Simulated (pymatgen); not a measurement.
# Simulated X-ray powder pattern of NaI

NaI is cubic, space group Fm3̄m (No. 225). The X-ray powder pattern was calculated from the crystal structure from 2° to 75° for X-rays of 1.1378 Å (kinematic theory, neutral, spherical atoms, B factors of 0.8 to 1.2 Å²). Lines under 0.5 % of the strongest are left out.

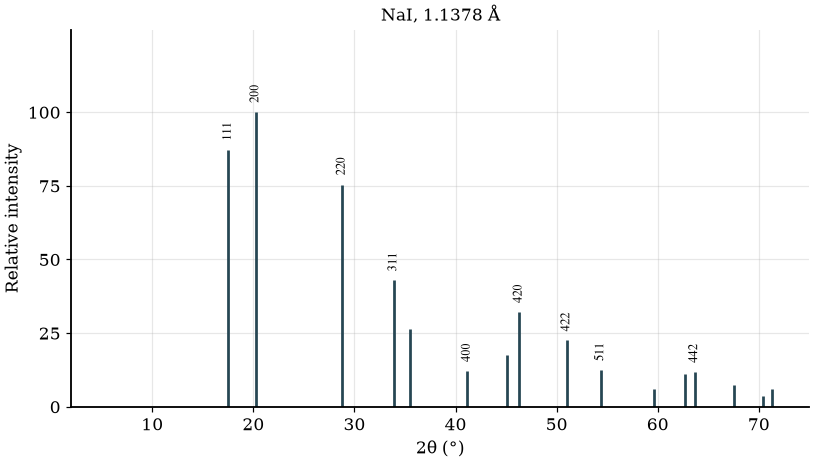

## Questions

1. Which spacing of lattice planes gives the strongest line?
2. Where would the line at 33.90° stand with Cu Kα radiation (1.54184 Å)?
3. The line at 33.90° is (311). How long is the edge of the cubic cell?

## Answers

1. d = λ / (2 sin θ) = 1.1378 / (2 × sin 10.125°) = 3.236 Å; the planes are (200).
2. The spacing stays at 1.952 Å, so sin θ = 1.54184 / (2 × 1.952) = 0.3949 and 2θ = 46.5°.
3. a = d√11 = 1.952 × 3.317 = 6.47 Å.

Cost of the run (pymatgen, X-ray powder pattern, NaI): 2.3 s of wall time on 1 thread of Arm Neoverse N1, shared host.
